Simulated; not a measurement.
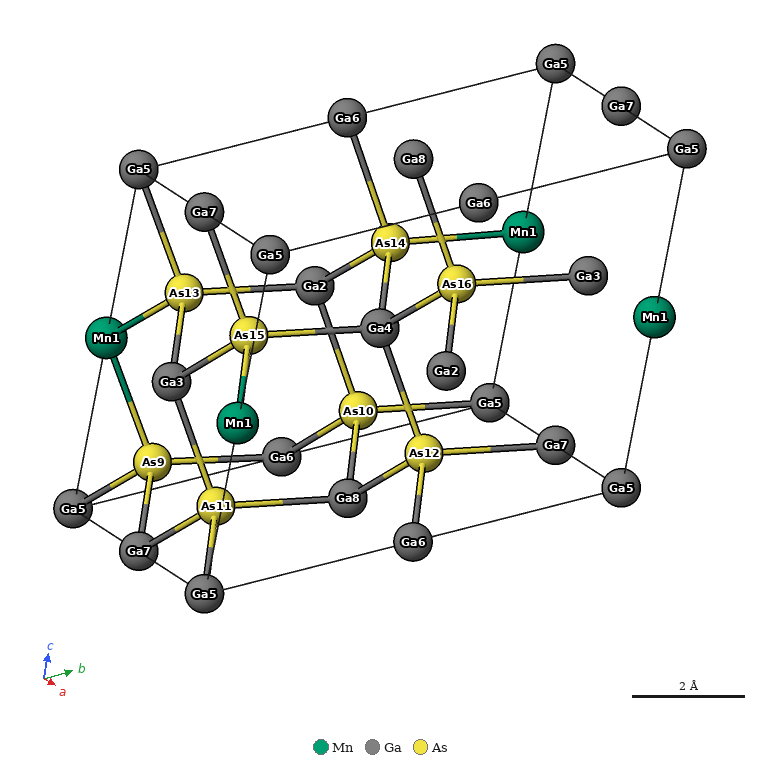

Figure 1. The structure as given in the input (ball-and-stick view of the cell of the calculation, seen slightly off an axis; atoms are numbered from 1 in the order of the input). Near neighbours in the crystal (not all of them lie inside the picture): Mn has 4 As at 2.44 to 2.50 Å; Ga has 4 As at 2.40 to 2.50 Å; As has 3 Ga at 2.40 to 2.50 Å and 1 Mn at 2.44 to 2.50 Å; As has 4 Ga at 2.46 to 2.47 Å.

# MnGa7As8 (charge −1): geometry relaxation (part 1 of 3)

- system: MnGa7As8 (defect cell, 16 atoms in the cell, total charge −1)
- method: DFT HSE06, scalar-relativistic, plane waves, PAW, spin-polarised (unnamed code)

The structure derives from a Materials Project entry. It belongs to a series of runs on one base structure; here: Mn on a Ga site (a), charge -1, atoms relaxed at the host's cell. Figures and captions count atoms from 1; the log counts them from 0 in places.

### Input
```yaml
crystal:
  lattice:
    - [0.0, 5.6820934217, -5.6820934217]
    - [5.6820934217, 5.6820934217, 0.0]
    - [5.6820934217, 0.0, -5.6820934217]
  atoms:
    - { symbol: Mn, position: [-0.0070830978, 0.0019015133, 0.5031311914], spin: 4.0 }
    - { symbol: Ga, position: [4.13054e-05, 0.4997881632, 0.5030137653] }
    - { symbol: Ga, position: [0.4988100648, -0.0009553873, 0.5020050613] }
    - { symbol: Ga, position: [0.496229128, 0.4992665754, 0.5031417223] }
    - { symbol: Ga, position: [-0.0011692557, -0.0008827535, 1.0021341993] }
    - { symbol: Ga, position: [0.0001268551, 0.4997091287, 0.9989065277] }
    - { symbol: Ga, position: [0.49878123, -0.0009015897, 1.0021106334] }
    - { symbol: Ga, position: [0.4982729025, 0.5010596468, 1.001364552] }
    - { symbol: As, position: [0.1181080805, 0.1323849711, 0.1270505544] }
    - { symbol: As, position: [0.1234344477, 0.6243084148, 0.1270831971] }
    - { symbol: As, position: [0.6234350498, 0.1252621173, 0.1266579714] }
    - { symbol: As, position: [0.6241485699, 0.624221031, 0.1271243993] }
    - { symbol: As, position: [0.1221631667, 0.1279928633, 0.6290949026] }
    - { symbol: As, position: [0.1304103601, 0.6207415273, 0.6251972803] }
    - { symbol: As, position: [0.6205128101, 0.126082073, 0.6290575905] }
    - { symbol: As, position: [0.6241122058, 0.624134415, 0.6264973741] }
  host:
    lattice:
      - [0.0, 2.8410467108, 2.8410467108]
      - [2.8410467108, 0.0, 2.8410467108]
      - [2.8410467108, 2.8410467108, 0.0]
    atoms:
      - { symbol: Ga, position: [0.0, 0.0, 0.0] }
      - { symbol: As, position: [0.75, 0.75, 0.75] }
total_charge: -1
basis:
  ecutwfc: 420
  xc_grid: 2
kpoints:
  mp_grid: { grid: [2, 2, 2], shift: [0.0, 0.0, 0.0] }
hamiltonian:
  xc: hse06
scf:
  occupations: { method: gaussian, width: 0.01 }
output:
  forces: true
  stress: false
  eigenvalues: true
  populations: true
  charged_corrections:
    defect_position: [0.0, 0.0, 0.5]
    epsilon: [[12.5588, 0.0, 0.0], [0.0, 12.5588, 0.0], [0.0, 0.0, 12.5588]]
  write_density: true
  write_potential: true
  elf: true
  volumetric_format: npy
magnetization:
  spin_polarized: true
relax:
  adjacent_minimum: "off"
  f_tol: 0.025
  max_steps: 45
```

Hardware: 8 threads of Intel Xeon (Granite Rapids), 64 GiB of memory available, shared host.

Launch command:
```bash
dft run input.yaml --threads 8 --pin off --max-ram 20480MiB --backend cpu --events-out ev --progress --plain --runs-dir out
```

### The program's output
```
Engine: dft, x86_64-unknown-linux-gnu
Pseudopotentials: kind: paw
Pseudopotential: Mn, paw, valence charge 15, recommended cutoff 420 eV (normal), Mn.paw
Pseudopotential: Ga, paw, valence charge 13, recommended cutoff 420 eV (normal), Ga.paw
Pseudopotential: As, paw, valence charge 15, recommended cutoff 420 eV (normal), As.paw
Functional definition: HSE06
  parameter a = 0.25
  parameter omega = 0.11/bohr
  exchange = pbe_x - a*pbe_x_sr(omega) + a*exact_x_sr(omega)
  correlation = pbe_c
Crystal: 16 atoms, lattice volume = 366.906 Å³
Basis set: ecut = 420 eV, 7239 PW (Γ), exchange–correlation on 108×108×108 points (8 copies of the dense FFT grid, shifted against one another)
Bands: 139, of which v1, the nominal top of the filled ones, is band 114 counted from 1 (113 counted from 0)
Symmetry: 1 space group operations
Space group: P1 (ITA 1), of the structure as read, at distance tolerance 7.2e-5 Å
Magnetic group: BNS 1.1 (UNI 1), of the structure as read, at distance tolerance 7.2e-5 Å
k-points: 8
Non-local potential: Mn, projectors of the file, l = 0: 3, l = 1: 2, l = 2: 3, l = 3: 1
Non-local potential: Ga, projectors of the file, l = 0: 2, l = 1: 2, l = 2: 3, l = 3: 1
Non-local potential: As, projectors of the file, l = 0: 2, l = 1: 2, l = 2: 3, l = 3: 1
PAW form: soft (Blöchl's): semilocal exchange-correlation on the pseudo side does not see the compensation charge
PAW frozen core: Mn, regenerated for the run's functional, and the local potential with it (the file was generated under x = pbe(κ = 0.804, μ = 0.2195149727645171), c = pbe(β = 0.06672455060314922))
PAW frozen core: Ga, regenerated for the run's functional, and the local potential with it (the file was generated under x = pbe(κ = 0.804, μ = 0.2195149727645171), c = pbe(β = 0.06672455060314922))
PAW frozen core: As, regenerated for the run's functional, and the local potential with it (the file was generated under x = pbe(κ = 0.804, μ = 0.2195149727645171), c = pbe(β = 0.06672455060314922))
PAW one-centre angular grid: Mn, 590 points (default); XC on 64 Gauss nodes
PAW one-centre angular grid: Ga, 590 points (default); XC on 64 Gauss nodes
PAW one-centre angular grid: As, 590 points (default); XC on 64 Gauss nodes
Initial density: superposition of atomic densities (chi_scale 0.1, normalization cell, long waves kept (reshape's long-wave potential 0.07 eV rms))
Starting moments: Σ|m| = 4 μB on 1 of 16 sites
Initial wavefunctions: pseudopotential atomic-orbital guess
Functional: x = pbe(κ = 0.804, μ = 0.2195149727645171), c = pbe(β = 0.06672455060314922), warm-up for x = pbe(κ = 0.804, μ = 0.2195149727645171) + 0.25 (exact − pbe) at short range (hse, ω = 0.20786987370883472 Å⁻¹), c = pbe(β = 0.06672455060314922); HSE06 as pw.x's `hse` composes it (authors' and Libxc's form: `xc: wpbeh`)
iter 1 solved again at ethr=6.76e-2 eV; its pass at ethr=1.00e-1 eV (dr2=1.54e2 eV) is discarded
SCF iter   1: F=—  HF=-69232.401114 eV  |F-HF|=—  |Δ(HF+E_count)|=         —  Δρ=1.35e-1 (↑2.68e-2 ↓1.35e-1)  dr2=1.52e2  dr2_m=1.10e1  M=1.494 μB ∫|m|=1.523 μB  β_m=0.30  ethr=6.76e-2  ⟨swp⟩=2.5  Hψ=10250  notcnv=0
preconditioner: auto → Kerker (q_TF=auto, 2.518 Å⁻¹)  [metal: Δε(μ)=0.004 eV  Ē_g=12.917 eV  σ=0.010 eV  W_gap=0.20  n_scr=112 (ndim 8)  ℏωp=22.9 eV  f_vac=0.002  D(μ)=33.77/eV (n_scr^D=410)]
spin=Collinear: Kerker preconditioning applied to the charge; magnetization (m = ρ↑ − ρ↓) channel mixes plain (no charge-response kernel on spin).
SCF iter   2: F=—  HF=-69229.246894 eV  |F-HF|=—  |Δ(HF+E_count)|=    3.15e0  Δρ=9.15e-2 (↑9.15e-2 ↓4.78e-2)  dr2=7.06e1  dr2_m=1.85e0  M=2.623 μB ∫|m|=2.999 μB  β_m=0.30  ethr=6.72e-2  ⟨swp⟩=4.3  Hψ=4737  notcnv=0  defer=1
iter 3 solved again at ethr=2.39e-3 eV; its pass at ethr=3.11e-2 eV (dr2=5.42e0 eV) is discarded
SCF iter   3: F=—  HF=-69224.384969 eV  |F-HF|=—  |Δ(HF+E_count)|=    4.86e0  Δρ=2.14e-2 (↑1.92e-2 ↓2.14e-2)  dr2=5.42e0  dr2_m=6.18e-1  M=4.250 μB ∫|m|=4.262 μB  β_m=1.00  ethr=2.39e-3  ⟨swp⟩=4.9  Hψ=9234  notcnv=0  defer=19
SCF iter   4: F=—  HF=-69224.659978 eV  |F-HF|=—  |Δ(HF+E_count)|=   2.75e-1  Δρ=5.09e-2 (↑2.31e-2 ↓5.09e-2)  dr2=2.20e1  dr2_m=7.80e-1  M=2.318 μB ∫|m|=2.805 μB  β_m=0.30  ethr=2.39e-3  ⟨swp⟩=5.4  Hψ=6360  notcnv=0  defer=22
SCF iter   5: F=—  HF=-69223.540334 eV  |F-HF|=—  |Δ(HF+E_count)|=    1.12e0  Δρ=2.15e-2 (↑6.84e-3 ↓2.15e-2)  dr2=1.27e0  dr2_m=5.97e-1  M=4.500 μB ∫|m|=4.556 μB  β_m=1.00  ethr=2.39e-3  ⟨swp⟩=4.4  Hψ=5038  notcnv=0
SCF iter   6: F=—  HF=-69223.567847 eV  |F-HF|=—  |Δ(HF+E_count)|=   2.75e-2  Δρ=1.10e-2 (↑6.34e-3 ↓1.10e-2)  dr2=1.30e0  dr2_m=2.40e-2  M=4.750 μB ∫|m|=4.818 μB  β_m=1.00  ethr=5.59e-4  ⟨swp⟩=2.6  Hψ=4484  notcnv=0
SCF iter   7: F=—  HF=-69223.571735 eV  |F-HF|=—  |Δ(HF+E_count)|=   3.89e-3  Δρ=2.88e-3 (↑2.88e-3 ↓2.62e-3)  dr2=7.20e-2  dr2_m=1.43e-2  M=4.750 μB ∫|m|=4.817 μB  β_m=0.30  ethr=5.59e-4  ⟨swp⟩=4.0  Hψ=4910  notcnv=0
Mixer restart at iter 7: flushing history
spin-set hold released at iteration 7 (site moments contracting): the magnetisation degrees of freedom join the quasi-Newton model from the next iteration; the mixer history was flushed
SCF iter   8: F=—  HF=-69223.680786 eV  |F-HF|=—  |Δ(HF+E_count)|=   1.09e-1  Δρ=2.75e-3 (↑2.75e-3 ↓2.14e-3)  dr2=4.63e-2  dr2_m=1.30e-2  M=4.750 μB ∫|m|=4.819 μB  β_m=0.65  ethr=3.17e-5  ⟨swp⟩=5.9  Hψ=5217  notcnv=0  defer=93
SCF iter   9: F=—  HF=-69223.799423 eV  |F-HF|=—  |Δ(HF+E_count)|=   1.19e-1  Δρ=1.28e-3 (↑5.29e-4 ↓1.28e-3)  dr2=1.71e-2  dr2_m=6.91e-4  M=4.750 μB ∫|m|=4.831 μB  β_m=0.60  ethr=2.04e-5  ⟨swp⟩=6.8  Hψ=6051  notcnv=0  defer=15
SCF iter  10: F=—  HF=-69223.797921 eV  |F-HF|=—  |Δ(HF+E_count)|=   1.50e-3  Δρ=8.24e-4 (↑8.24e-4 ↓2.94e-4)  dr2=6.55e-3  dr2_m=4.90e-4  M=4.750 μB ∫|m|=4.826 μB  β_m=0.73  ethr=7.55e-6  ⟨swp⟩=4.7  Hψ=5072  notcnv=0  defer=6
SCF iter  11: F=—  HF=-69223.799051 eV  |F-HF|=—  |Δ(HF+E_count)|=   1.13e-3  Δρ=3.32e-4 (↑2.76e-4 ↓3.32e-4)  dr2=2.61e-3  dr2_m=1.25e-5  M=4.750 μB ∫|m|=4.828 μB  β_m=0.67  ethr=2.88e-6  ⟨swp⟩=5.2  Hψ=5674  notcnv=0  defer=9
SCF iter  12: F=—  HF=-69223.798938 eV  |F-HF|=—  |Δ(HF+E_count)|=   1.13e-4  Δρ=1.36e-4 (↑1.31e-4 ↓1.36e-4)  dr2=1.05e-3  dr2_m=3.86e-6  M=4.750 μB ∫|m|=4.827 μB  β_m=0.75  ethr=1.15e-6  ⟨swp⟩=3.4  Hψ=5116  notcnv=0  defer=5
SCF iter  13: F=—  HF=-69223.799041 eV  |F-HF|=—  |Δ(HF+E_count)|=   1.03e-4  Δρ=7.60e-5 (↑5.78e-5 ↓7.60e-5)  dr2=2.61e-4  dr2_m=2.05e-6  M=4.750 μB ∫|m|=4.827 μB  β_m=0.78  ethr=4.61e-7  ⟨swp⟩=5.4  Hψ=5041  notcnv=0  defer=6
SCF iter  14: F=—  HF=-69223.799015 eV  |F-HF|=—  |Δ(HF+E_count)|=   2.55e-5  Δρ=5.07e-5 (↑5.07e-5 ↓4.14e-5)  dr2=8.83e-5  dr2_m=3.51e-7  M=4.750 μB ∫|m|=4.827 μB  β_m=0.72  ethr=1.15e-7  ⟨swp⟩=3.8  Hψ=4874  notcnv=0  defer=4
SCF iter  15: F=—  HF=-69223.799000 eV  |F-HF|=—  |Δ(HF+E_count)|=   1.46e-5  Δρ=3.21e-5 (↑3.21e-5 ↓2.00e-5)  dr2=2.27e-5  dr2_m=4.98e-7  M=4.750 μB ∫|m|=4.827 μB  β_m=0.80  ethr=3.89e-8  ⟨swp⟩=4.2  Hψ=4614  notcnv=0  defer=4
SCF iter  16: F=—  HF=-69223.799001 eV  |F-HF|=—  |Δ(HF+E_count)|=   4.44e-7  Δρ=1.07e-5 (↑1.05e-5 ↓1.07e-5)  dr2=3.07e-6  dr2_m=2.94e-8  M=4.750 μB ∫|m|=4.828 μB  β_m=0.79  ethr=1.00e-8  ⟨swp⟩=4.2  Hψ=4819  notcnv=0  defer=4
SCF iter  17: F=—  HF=-69223.799001 eV  |F-HF|=—  |Δ(HF+E_count)|=   5.61e-7  Δρ=5.34e-6 (↑4.83e-6 ↓5.34e-6)  dr2=7.13e-7  dr2_m=4.19e-9  M=4.750 μB ∫|m|=4.828 μB  β_m=0.78  ethr=1.35e-9  ⟨swp⟩=4.2  Hψ=5521  notcnv=0  defer=3
SCF iter  18: F=—  HF=-69223.799002 eV  |F-HF|=—  |Δ(HF+E_count)|=   2.07e-7  Δρ=2.61e-6 (↑2.61e-6 ↓2.24e-6)  dr2=1.66e-7  dr2_m=1.27e-9  M=4.750 μB ∫|m|=4.828 μB  β_m=0.89  ethr=3.14e-10  ⟨swp⟩=4.2  Hψ=5492  notcnv=0  defer=3
SCF iter  19: F=-69223.799002 eV  HF=-69223.799002 eV  |F-HF|=7.81e-9  |Δ(HF+E_count)|=   6.28e-8  Δρ=1.04e-6 (↑8.30e-7 ↓1.04e-6)  dr2=2.34e-8  dr2_m=4.04e-10  M=4.750 μB ∫|m|=4.828 μB  ethr=7.32e-11  ⟨swp⟩=3.6  Hψ=5321  notcnv=0  defer=3
SCF 1 converged in 19 iterations: F = -69223.799002 eV  dr2 = 2.34e-8
  greatest PAW one-centre occupation: 1.002 electrons in one spin orbital (limit 2), on the Mn atom at site 0 (counted from 0), in its partial waves of l = 1
Initial density: handed on by an earlier stage of this run
Starting moments: Σ|m| = 4 μB on 1 of 16 sites; this step starts from the density that it was given
Initial wavefunctions: those handed on with the density
Functional: x = pbe(κ = 0.804, μ = 0.2195149727645171) + 0.25 (exact − pbe) at short range (hse, ω = 0.20786987370883472 Å⁻¹), c = pbe(β = 0.06672455060314922); HSE06 as pw.x's `hse` composes it (authors' and Libxc's form: `xc: wpbeh`)
Exchange kernel: α = 0.2500, screened, ω = 0.2079 Å⁻¹, Wigner–Seitz truncation, v(0) = 1027.5148 eV·Å³, q-mesh 2×2×2, nearest image of the exchange supercell L = 16.07 Å, pair-density grid 30×30×30, without the augmentation charges, whose exchange is taken in its separable form by FFT convolution over the k-point mesh (sized by the pseudopotential files, 45×45×45 at the most), smooth part of the exact exchange by density-matrix convolution
Frozen-core exchange: fock
iter 1 solved again at ethr=8.75e-5 eV; its pass at ethr=1.00e-1 eV (dr2=1.99e-1 eV) is discarded
SCF iter   1: F=—  HF=-69237.356514 eV  |F-HF|=—  |Δ(HF+E_count)|=         —  Δρ=9.84e-3 (↑9.29e-3 ↓9.84e-3)  dr2=3.14e-1  dr2_m=1.64e-1  M=5.000 μB ∫|m|=5.085 μB  β_m=0.30  ethr=8.75e-5  ⟨swp⟩=5.1  Hψ=13063  notcnv=0
eigensolver tolerance schedule calibrated: the retry pair's looser diagonalisation under-reported the residual by θ = 0.31 (0.10/decade); ethr = c·dr2/N_el runs at the constant in force after the calibration composes with the one it found (an armed cap, an earlier calibration), c = 9.8e-2
preconditioner: auto → none  [insulator: Δε(μ)=0.356 eV  Ē_g=16.552 eV  σ=0.010 eV  W_gap=1.00  n_scr=112 (ndim 8)  ℏωp=22.9 eV  f_vac=0.077  D(μ)=0.00/eV (n_scr^D=0)]
SCF iter   2: F=—  HF=-69237.414625 eV  |F-HF|=—  |Δ(HF+E_count)|=   5.81e-2  Δρ=8.33e-3 (↑8.33e-3 ↓7.45e-3)  dr2=1.08e-1  dr2_m=1.44e-1  M=5.000 μB ∫|m|=5.095 μB  β_m=0.54  ethr=8.75e-5  ⟨swp⟩=4.7  Hψ=6436  notcnv=0
SCF iter   3: F=—  HF=-69237.426833 eV  |F-HF|=—  |Δ(HF+E_count)|=   1.22e-2  Δρ=2.74e-3 (↑1.08e-3 ↓2.74e-3)  dr2=2.71e-2  dr2_m=1.05e-2  M=5.000 μB ∫|m|=5.111 μB  β_m=0.58  ethr=4.61e-5  ⟨swp⟩=4.7  Hψ=7208  notcnv=0
SCF iter   4: F=—  HF=-69237.424386 eV  |F-HF|=—  |Δ(HF+E_count)|=   2.45e-3  Δρ=2.06e-3 (↑2.06e-3 ↓4.48e-4)  dr2=3.03e-2  dr2_m=2.99e-3  M=5.000 μB ∫|m|=5.102 μB  β_m=0.51  ethr=1.11e-5  ⟨swp⟩=4.4  Hψ=6785  notcnv=0
SCF iter   5: F=—  HF=-69237.416120 eV  |F-HF|=—  |Δ(HF+E_count)|=   8.27e-3  Δρ=4.81e-4 (↑2.20e-4 ↓4.81e-4)  dr2=1.13e-3  dr2_m=2.26e-4  M=5.000 μB ∫|m|=5.108 μB  β_m=0.49  ethr=1.11e-5  ⟨swp⟩=4.9  Hψ=5547  notcnv=0
SCF iter   6: F=-69237.415565 eV  HF=-69237.415595 eV  |F-HF|=3.03e-5  |Δ(HF+E_count)|=   5.25e-4  Δρ=6.65e-5 (↑6.08e-5 ↓6.65e-5)  dr2=4.27e-5  dr2_m=2.74e-6  M=5.000 μB ∫|m|=5.108 μB  ethr=4.56e-7  ⟨swp⟩=3.9  Hψ=6405  notcnv=0
SCF 2 stopped early in 6 iterations: F = -69237.415565 eV  dr2 = 4.27e-5
[... from here on the iterations of each SCF are left out, up to the last one ...]
  Residual-converged pass: ⟨swp⟩=4.0  Hψ=5924  notcnv=0  max |occ|·‖R‖ = 6.7e-6 eV (tolerance 6.7e-6 eV)  dr2=4.33e-5  dr2_m=2.75e-6  dr2_onsite=9.88e-6  max |Δocc| = 0.0e0
hybrid outer 1: dexx = +2.502e-1 eV, tail = 1.35e-3 eV
Exchange kernel: α = 0.2500, screened, ω = 0.2079 Å⁻¹, Wigner–Seitz truncation, v(0) = 1027.5148 eV·Å³, q-mesh 2×2×2, nearest image of the exchange supercell L = 16.07 Å, pair-density grid 30×30×30, without the augmentation charges, whose exchange is taken in its separable form by FFT convolution over the k-point mesh (sized by the pseudopotential files, 45×45×45 at the most), smooth part of the exact exchange by density-matrix convolution
Frozen-core exchange: fock
preconditioner: auto → none  [insulator: Δε(μ)=0.565 eV  Ē_g=16.453 eV  σ=0.010 eV  W_gap=1.00  n_scr=112 (ndim 8)  ℏωp=22.9 eV  f_vac=0.080  D(μ)=0.00/eV (n_scr^D=0)]
SCF 3 converged in 6 iterations: F = -69237.417172 eV  dr2 = 8.78e-9
  Residual-converged pass: ⟨swp⟩=2.4  Hψ=3915  notcnv=0  max |occ|·‖R‖ = 6.0e-6 eV (tolerance 6.3e-6 eV)  dr2=9.70e-9  dr2_m=3.28e-9  dr2_onsite=3.41e-9  max |Δocc| = 0.0e0
hybrid outer 2: dexx = +1.747e-5 eV, tail = 7.18e-7 eV, Δε = 1.30e-2 eV (about 4.63e-4 eV left of the loop's levels), ΔF = 1.10e-2 eV/Å (tail 1.83e-3)
this state was not tested for a lower state beside it, because the functional holds exact exchange (a hybrid, or Hartree-Fock), whose exchange loop this test does not read (fock_operator); the stability check (scf.self_checks: high) cannot read this state: a pseudopotential is PAW: the check reads norm-conserving sets alone
```

Cost: the HSE06 relaxation behind this (16 atoms in its input) took 4.7 min (wall time) on 8 threads of Intel Xeon 6975P-C (Granite Rapids). The machine was shared with other jobs. The unnamed code was a development build.
